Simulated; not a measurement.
# Magnetic orders of SrMn₂As₂

SrMn₂As₂, trigonal, space group P3̄m1 (No. 164), with a = 4.076 Å and c = 7.351 Å. Several collinear patterns were run to self-consistency, and a Heisenberg model was made from the exchange couplings of one of them. Level: PBEsol.

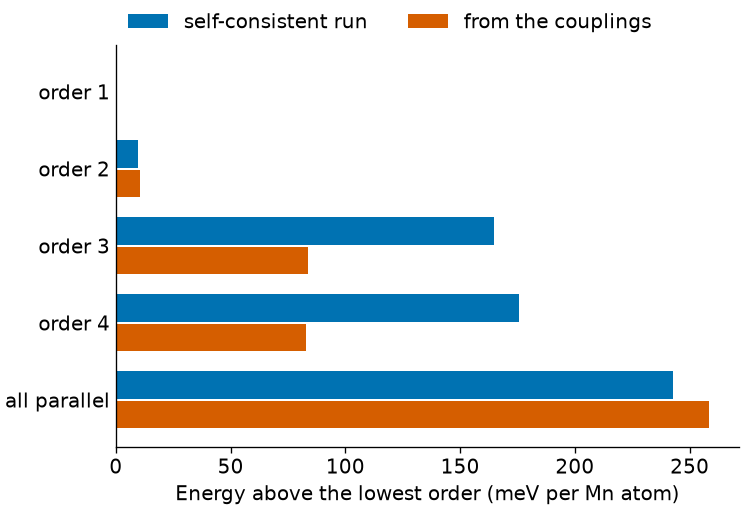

The table tells how many Mn neighbours at a given distance are antiparallel, for the strongest couplings that tell these orders apart (J in meV). Turning one neighbour from parallel to antiparallel adds 2J to the energy per atom. Other couplings, not listed, change the energies by up to 4.33 meV.

| order | of 3 at 2.88 Å (J = −38.8) | of 6 at 4.08 Å (J = −9.40) | of 3 at 4.99 Å (J = −2.60) | of 3 at 7.39 Å (J = −1.06) | self-consistent (meV) | from couplings (meV) |
| --- | --- | --- | --- | --- | --- | --- |
| order 1 | 3 | 0 | 3 | 3 | 0.00 | 0.00 |
| order 2 | 3 | 0 | 3 | 0 | 9.51 | 10.7 |
| order 3 | 1 | 4 | 3 | 0 | 164.8 | 83.6 |
| order 4 | 1 | 4 | 3 | 3 | 175.6 | 82.7 |
| all parallel | 0 | 0 | 0 | 0 | 242.7 | 258.6 |

Of the five collinear orders, order 1 is lowest, 9.51 meV under order 2. The parallel order costs the most, 242.7 meV. Other patterns weren't tried. A model of fixed couplings doesn't carry over well here: taken from small rotations in the lowest state, they are off by up to 92.9 meV. The measured Néel temperature is about 120 K (arXiv:1605.02052); whether that order has the same pattern isn't checked here. The cell is a computed one from the Materials Project, not a measured one.

What the underlying runs cost (PBEsol, spin-polarised, SrMn2As2, cutoff 420 eV), all on 4 threads of Arm Neoverse V2, shared host:

| run | atoms | k-mesh | runs | wall time |
| --- | --- | --- | --- | --- |
| SCF | 5 | 12×12×6 | 2 | 16 to 25 s each |
| SCF | 10 | 12×12×3 | 1 | 14 s |
| SCF | 10 | 12×6×12 | 1 | 74 s |
| SCF | 10 | 12×6×6 | 1 | 46 s |
| SCF, exchange couplings and bands, from a saved state | 5 | 12×12×6 | 1 | 30 min |

Each time is that of one step. Some steps read the files of earlier runs, which need not all be listed here.
